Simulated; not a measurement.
# Tl on the Ge site in Ge₃N₄: how the atoms around it move

Tl on the Ge site in Ge₃N₄, a crystal with space group P6₃/m: neutral, in a supercell of 56 atoms whose total spin moment was set to 1 μB. The atoms were relaxed with PBEsol.

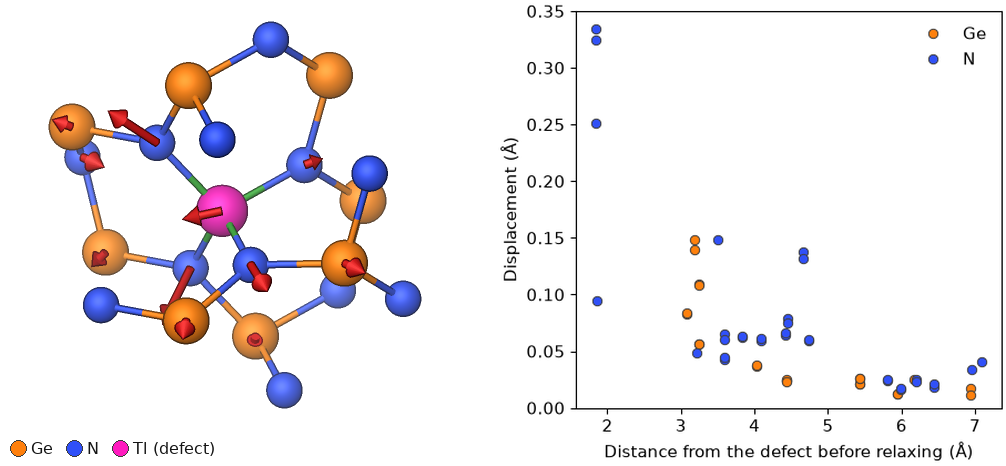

Left: the surroundings of the defect before relaxing, with arrows 4 times as long as the displacements. Right: how far each other atom moves.

The nearest neighbours of the Tl atom are four N. Their distance from it grows from 1.84 to 2.09 Å on average. They don't all do so alike: afterwards they lie between 2.06 and 2.14 Å away. Tl itself leaves the site's centre by 0.19 Å. The largest displacement of another atom is 0.33 Å; beyond 4.0 Å, half the shortest distance between a defect and its periodic image, no atom moves by more than 0.14 Å.

Measured cost: 2.4 min on 4 threads of Intel Xeon Platinum 8559C (Emerald Rapids), shared host (relaxation of atoms, PBEsol, spin-polarised, TlGe23N32, 56 atoms, k-mesh 1×1×1, cutoff 420 eV).
